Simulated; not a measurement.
# Structure of CsCl

CsCl (space group Fm3̄m, No. 225), a = 6.895 Å. Cell and atoms were relaxed with PBEsol.

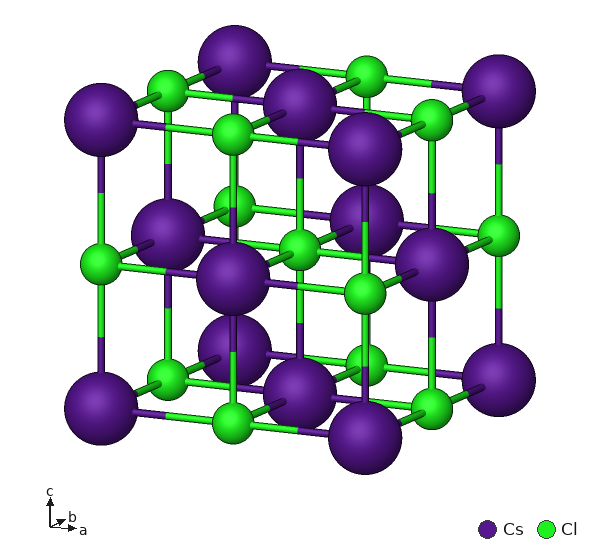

An atom on a face belongs half to this cell, one on an edge a quarter and one at a corner an eighth, since the neighbouring cells share it. That gives:

| element | place | drawn | share of each | atoms |
| --- | --- | --- | --- | --- |
| Cs | at a corner | 8 | 1/8 | 1 |
| Cs | on a face | 6 | 1/2 | 3 |
| Cl | on an edge | 12 | 1/4 | 3 |
| Cl | inside | 1 | 1 | 1 |

So the cell holds 4 Cs and 4 Cl, which is four formula units of CsCl.

Its volume is 327.75 Å³ and the atoms in it weigh 673.42 u, so the density is 673.42 × 1.6605 / 327.75 = 3.41 g/cm³.

CsCl normally takes another structure (Pm3̄m).

Cost of the run (cell relaxation, PBEsol, CsCl, 2 atoms, k-mesh 6×6×6, cutoff 789.1 eV): 3.1 s of wall time on 4 threads of Arm Neoverse V2, shared host.
